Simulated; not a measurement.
# Formation energy of Sb_Ga in GaN

Sb on a Ga site (Sb_Ga) in GaN (P6₃mc), in a supercell of 72 atoms. The total energies were computed with r²SCAN. Formation energies are given with chemical potentials of the pure elements. For Ga that is the Ga-rich limit. Other conditions shift all charge states alike, by an amount that depends on the compounds of Sb too. The solid line is the lowest formation energy, dotted lines continue each charge state, and the slope is the charge.

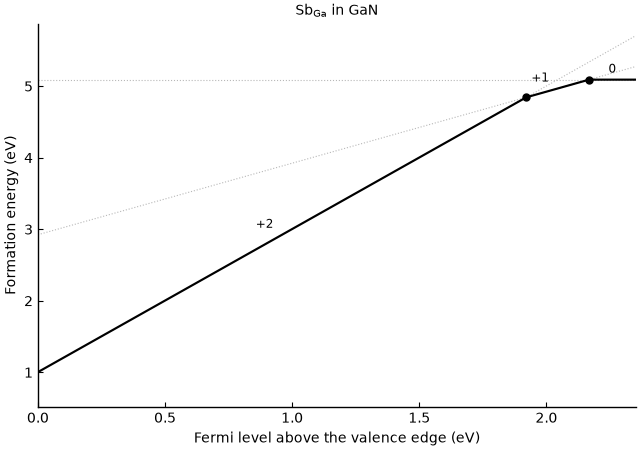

## Exercises

1. Which charge state is the lowest with the Fermi level 1.4 eV above the valence edge, and what does the defect cost there?
2. Where is the level ε(+2/+1)?
3. Does it act as a donor or an acceptor when the Fermi level is in the middle of the gap?

## Answers

1. +2, at 3.80 eV.
2. 1.92 eV above the valence edge, which is 0.43 eV below the conduction edge.
3. As a donor: it is positively charged.

Levels within about 0.2 eV of a band edge can't be told from shallow ones in a cell of 72 atoms. Charge states from +2 to −1 were run. In charge state −1 carriers would sit in a band of the host, so it is left out. Charged states carry corrections for the periodic images and the potential's zero, of up to 1.23 eV. The gap is 2.35 eV in r²SCAN, as a rule still less than the measured one. Sb is taken from the pure element. If one of its compounds is more stable under these conditions, the defect costs more, by the same amount in every charge state.

Wall times in the study that this comes from, which may hold more runs than are used here, all on 4 threads of Arm Neoverse V1, shared host:

| run | level | formula | atoms | charge | k-mesh | cutoff | runs | wall time |
| --- | --- | --- | --- | --- | --- | --- | --- | --- |
| relaxation of atoms | r2SCAN, spin-polarised | Ga35SbN36 | 72 | -1 | 1×1×1 | 500 eV | 1 | 20 min |
| relaxation of atoms | r2SCAN | Ga35SbN36 | 72 | 0 | 1×1×1 | 500 eV | 1 | 5.7 min |
| relaxation of atoms | r2SCAN, spin-polarised | Ga35SbN36 | 72 | +1 | 1×1×1 | 500 eV | 1 | 9.6 min |
| relaxation of atoms | r2SCAN | Ga35SbN36 | 72 | +2 | 1×1×1 | 500 eV | 1 | 3.5 min |
| relaxation of atoms and bands | r2SCAN | GaN | 4 | 0 | 3×3×2 | 500 eV | 1 | 6.9 s |
| SCF and fields at the nuclei, from a saved state | r2SCAN, spin-polarised | Ga35SbN36 | 72 | -1 | 2×2×2 | 500 eV | 1 | 7.7 min |
| SCF, from a saved state | r2SCAN | Ga35SbN36 | 72 | 0 | 2×2×2 | 500 eV | 4 | 3.3 to 3.6 min each |
| SCF and fields at the nuclei, from a saved state | r2SCAN, spin-polarised | Ga35SbN36 | 72 | +1 | 2×2×2 | 500 eV | 1 | 7.8 min |
| SCF, from a saved state | r2SCAN | Ga35SbN36 | 72 | +2 | 2×2×2 | 500 eV | 1 | 3.5 min |
| SCF and bands | r2SCAN | GaN | 4 | 0 | 6×6×4 | 500 eV | 1 | 5.8 s |
| place-levels (post-processing) | r2SCAN | Ga35SbN36 | 72 | 0 | – | – | 1 | 0.53 s |

Each time is that of one step. Some steps read the files of earlier runs, which need not all be listed here.
